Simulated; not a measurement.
## SrTiO3: 7 runs along one coordinate

System: SrTiO3 (Pm-3m, 5 atoms in the cell).
Method: DFT, PBEsol, PAW with the program's default frozen-core files, scalar-relativistic; harmonic phonons by finite displacements, no spin polarisation.

The 7 runs differ only in the geometry, by an even scaling of the cell at fixed fractional positions. The structure derives from an entry of the Crystallography Open Database.

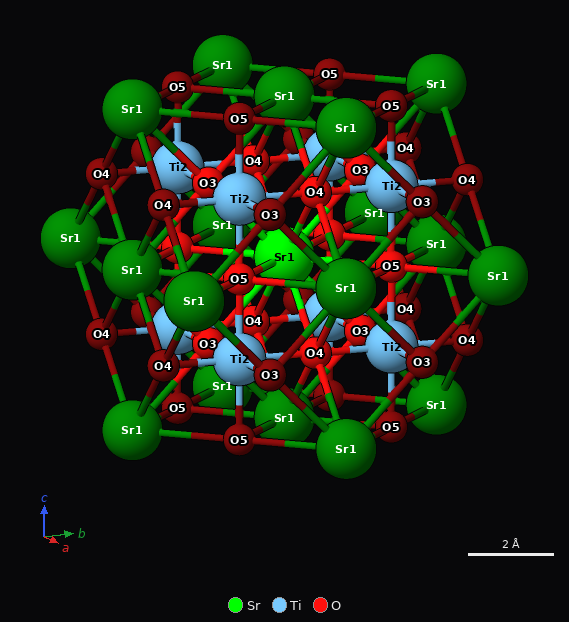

Figure 1. The structure of run 4 (ball-and-stick view of the cell of the calculation, seen slightly off an axis; neighbours outside the cell are drawn fainter; atoms are numbered from 1 in the order of the input).

**Input of run 4**
```yaml
crystal:
  lattice:
    - [3.86456860532, 0.0, 0.0]
    - [0.0, 3.86456860532, 0.0]
    - [0.0, 0.0, 3.86456860532]
  atoms:
    - { symbol: Sr, position: [0.5, 0.5, 0.5] }
    - { symbol: Ti, position: [0.0, 0.0, 0.0] }
    - { symbol: O, position: [0.5, 0.0, 0.0] }
    - { symbol: O, position: [0.0, 0.5, 0.0] }
    - { symbol: O, position: [0.0, 0.0, 0.5] }
kpoints:
  mp_grid: { grid: [6, 6, 6] }
scf:
  occupations: { method: fixed }
hamiltonian:
  xc: pbesol
  pseudopotentials: { kind: paw }
phonons:
  supercell: [1, 1, 1]
```

Command:
```bash
dft run input.yaml --threads 1 --pin off --max-ram 3072MiB --backend cpu --events-out ev --progress --plain --runs-dir out
```

Lattice vectors (Å) and fractional positions of run 4:
```
   3.864569    0.000000    0.000000
   0.000000    3.864569    0.000000
   0.000000    0.000000    3.864569
Sr  0.500000  0.500000  0.500000
Ti  0.000000  0.000000  0.000000
O   0.500000  0.000000  0.000000
O   0.000000  0.500000  0.000000
O   0.000000  0.000000  0.500000
```

Run 5 differs from it as follows:
```diff
-    - [3.86456860532, 0.0, 0.0]
-    - [0.0, 3.86456860532, 0.0]
-    - [0.0, 0.0, 3.86456860532]
+    - [3.87752025696, 0.0, 0.0]
+    - [0.0, 3.87752025696, 0.0]
+    - [0.0, 0.0, 3.87752025696]
```

**Results, with one run withheld**

| run | volume per atom (Å³) | free energy per atom, from the lowest run given (meV) | gap on the mesh (eV) |
| --- | --- | --- | --- |
| 1 | 10.994 | 34.74 | 1.97 |
| 2 | 11.227 | 16.64 | 1.93 |
| 3 | 11.379 | 8.54 | 1.91 |
| 4 | 11.543 | 2.92 | 1.89 |
| 5 | 11.660 | ? | ? |
| 6 | 11.783 | 0.00 | 1.85 |
| 7 | 11.913 | 0.78 | 1.83 |

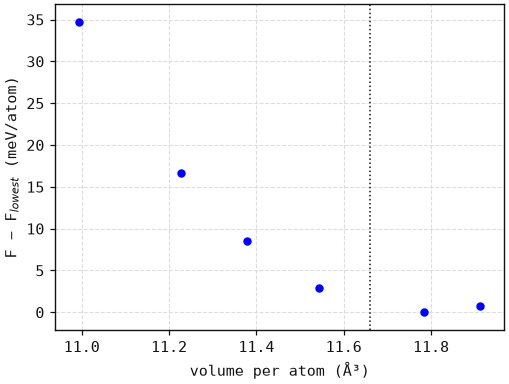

Figure 2. Free energy per atom of the runs given; the dotted line marks run 5.

What should run 5 give?

A cubic polynomial in V^(−2/3) (the Birch–Murnaghan form), fitted to the 6 runs given, misses them by at most 0.02 meV per atom. With x = V^(−2/3) − 0.19666 Å⁻², it reads F = 5.1783 + 2942.3 x + 4.1716e+05 x² + 3.2374e+05 x³ (meV per atom). At run 5 it gives 0.74 meV per atom, and the run itself gives 0.81. The fit has its minimum at 11.783 Å³ per atom, where V d²F/dV² gives 186 GPa: the bulk modulus at this level, since symmetry fixes the shape and the positions. The gap on the mesh goes, without turning, from 1.97 eV in run 1 to 1.83 eV in run 7; run 5 has 1.87 eV. These are gaps of this functional on this mesh, which can miss the band edges; they aren't the measured gap.

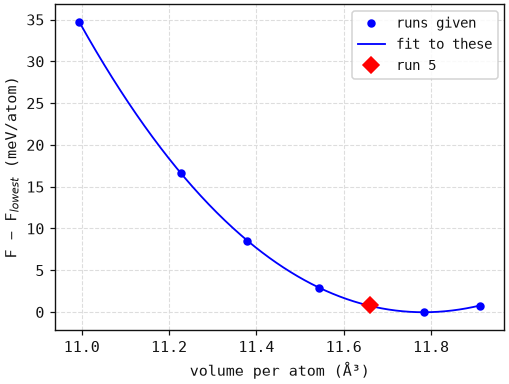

Figure 3. The fit and the withheld run.

**Output, shortened to warnings, some set-up lines, iterations and results (run 5)**
```
Basis set: ecut = 420 eV, 1141 PW (Γ), exchange–correlation on 54×54×54 points (8 copies of the dense FFT grid, shifted against one another)
Symmetry: 48 space group operations
k-points: 20 of 216
Initial density: superposition of atomic densities (neutral atoms: chi_scale 0, normalization atom), corrected by the library's trained network
[...]
SCF iter   1: F=—  HF=-7657.268085 eV  |F-HF|=—  |Δ(HF+E_count)|=         —  Δρ=1.68e-2  dr2=1.38e-1  ethr=1.77e-3  ⟨swp⟩=4.5  Hψ=2172  notcnv=0  defer=40
SCF iter   2: F=—  HF=-7657.243254 eV  |F-HF|=—  |Δ(HF+E_count)|=   2.48e-2  Δρ=7.01e-3  dr2=2.64e-2  ethr=3.45e-4  ⟨swp⟩=2.0  Hψ=891  notcnv=0  defer=47
SCF iter   3: F=—  HF=-7657.238256 eV  |F-HF|=—  |Δ(HF+E_count)|=   5.00e-3  Δρ=1.89e-3  dr2=1.87e-3  ethr=6.59e-5  ⟨swp⟩=2.0  Hψ=713  notcnv=0  defer=48
SCF iter   4: F=—  HF=-7657.237923 eV  |F-HF|=—  |Δ(HF+E_count)|=   3.33e-4  Δρ=5.96e-4  dr2=1.21e-4  ethr=4.68e-6  ⟨swp⟩=2.0  Hψ=830  notcnv=0  defer=52
SCF iter   5: F=—  HF=-7657.237945 eV  |F-HF|=—  |Δ(HF+E_count)|=   2.26e-5  Δρ=9.28e-5  dr2=5.94e-6  ethr=3.03e-7  ⟨swp⟩=2.0  Hψ=802  notcnv=0  defer=33
[... 28 lines ...]
SCF iter   5: F=—  HF=-7657.238172 eV  |F-HF|=—  |Δ(HF+E_count)|=   2.58e-9  Δρ=2.31e-6  dr2=2.45e-9  ethr=5.14e-11  ⟨swp⟩=2.2  Hψ=2578  notcnv=0  defer=69
SCF iter   6: F=—  HF=-7657.238172 eV  |F-HF|=—  |Δ(HF+E_count)|=  9.11e-10  Δρ=5.33e-7  dr2=1.36e-10  ethr=6.12e-12  ⟨swp⟩=2.1  Hψ=2349  notcnv=0  defer=69
SCF iter   7: F=—  HF=-7657.238172 eV  |F-HF|=—  |Δ(HF+E_count)|=  4.37e-11  Δρ=1.46e-7  dr2=8.16e-12  ethr=1.00e-12  ⟨swp⟩=2.0  Hψ=2366  notcnv=0  defer=69
SCF iter   8: F=-7657.238172 eV  HF=-7657.238172 eV  |F-HF|=3.64e-12  |Δ(HF+E_count)|=  9.09e-13  Δρ=5.00e-8  dr2=9.12e-13  ethr=1.00e-12  ⟨swp⟩=6.0  Hψ=7723  notcnv=0
SCF 4 converged in 8 iterations: F = -7657.238172 eV  dr2 = 9.12e-13
SCF converged after 10 iterations
Free energy (F): -7657.238193 eV
Harris-Foulkes:  -7657.238193 eV  (|F-HF|=1.82e-12)
Internal energy: -7657.238193 eV  (E = F + TS)
E sigma→0 (E₀):  -7657.238193 eV
Fermi energy:    10.153882 eV
--- Per-component energies (eV) ---
  E_band       = -196.052245
  E_kinetic    = 1047.497382
  E_local      = -2353.723564  (includes V_loc(G=0)·N_el)
  E_nonlocal   = 351.589814
  E_hartree    = 821.575730
  E_xc         = -491.392515
  E_vxc        = -569.516279  (∫ρ·V_xc dr)
  E_paw        = -4121.379504  (= ΣΔE_a)
  E_vpaw       = -315.058600  (= ΣTr[D̂ρ^β])
  E_aug_tail   = 0.007586  (compensation charges beyond the density's cutoff)
  E_ewald      = -2911.792719
  E_core_change = 0.379595  (= ΣΔE_core)
  E_smearing   = -0.000000  (= −TS)
  E_closure    = -0.000000  (closes the sum)
  Σ components = -7657.238193   (vs F -7657.238193, Δ=0.00e0)
--- Forces (eV/Å), atoms counted from 1 ---
  atom   1  Sr     0.00000000    -0.00000000    -0.00000000
  atom   2  Ti    -0.00000000    -0.00000000     0.00000000
  atom   3  O      0.00000000    -0.00000000     0.00000000
  atom   4  O      0.00000000    -0.00000000    -0.00000000
  atom   5  O      0.00000000     0.00000000    -0.00000000
  max |Σ_I F_I| component: 2.99e-29 eV/Å
--- Phonons: 3 displaced members + reference (amplitude 0.0025 Å, Σ member SCF iterations 24) ---
  symmetry images taken by strict's conditions (phonons.symmetry_images: auto; settled by no image being taken that strict refuses)
  ASR residual: 4.600e-4 → 0.000e0 eV/Å²; symmetrization residual: 1.658e-4 eV/Å²
  largest component of a force at the reference: 1.5e-29 eV/Å
  ASR residual per site (eV/Å²): 4.69e-5 4.60e-4 4.22e-4 4.22e-4 4.22e-4
  Γ frequencies (cm⁻¹): -55.32 -55.32 -55.32 0.00 0.00 0.00 161.46 161.46 161.46 227.30 227.30 227.30 545.06 545.06 545.06
  density of states and harmonic sums: on the 16×16×16 q-mesh, interpolated from the force constants of a 1×1×1 supercell (no non-analytic term)
  largest difference from the sums on the solved wave vectors: F 9.18e-1 eV, S 1.43e-3 and C_V 5.14e-4 eV/K
  zero-point energy: 0.216376 eV/cell   skipped modes (ω ≤ 0): 20, of them read as no rigid motion or as one in doubt: 17 (3.589e-2 modes/cell left out, lowest -55.32 cm⁻¹)   left out of the sums: 2.44e-3 of the cell's modes: C_V's classical limit lies that fraction below 3 k_B per atom; for a …
```

Time and hardware: 7 timed runs behind this (PBEsol phonon) needed 11 to 12 s of wall time each (median 11 s), on one thread of Intel Xeon 6975P-C (Granite Rapids). The hosts were shared, so the times are rough. The program was a development build.
